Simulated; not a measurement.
# LuBrO: electron bands

A single layer of LuBrO with a square cell, 5.5 Å from its lowest to its highest nuclei; a = 3.697 Å in the plane. The plot shows bands taken from a PBEsol calculation by the program (a plane-wave cutoff of 420 eV and 6 × 6 × 1 k-points). Dots are the computed points. Zero is the top of the valence band.

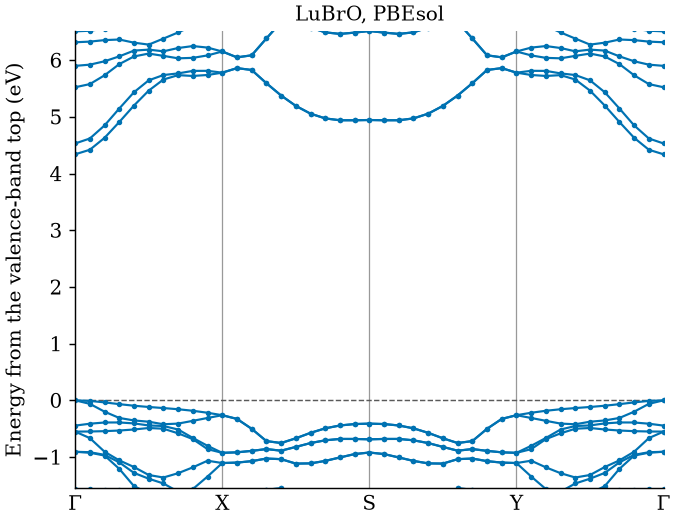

Both band edges lie at Γ on this path. The gap is 4.34 eV and direct on this path, to within 0.01 eV. PBEsol as a rule gives too small a gap, so the measured one is probably larger. Spin–orbit coupling isn't included.

| point | highest filled (eV) | lowest empty (eV) | difference (eV) |
| --- | --- | --- | --- |
| Γ | 0.00 | 4.34 | 4.34 |
| X | −0.26 | 5.78 | 6.04 |
| S | −0.41 | 4.94 | 5.36 |
| Y | −0.26 | 5.78 | 6.04 |

The run (SCF and bands, PBEsol, LuBrO, 6 atoms, k-mesh 6×6×1, cutoff 420 eV) took 19 s on 1 × NVIDIA H100 80GB HBM3 (shared by up to 6 runs) with 3 threads of AMD EPYC 7R13 (Zen 3), shared host.
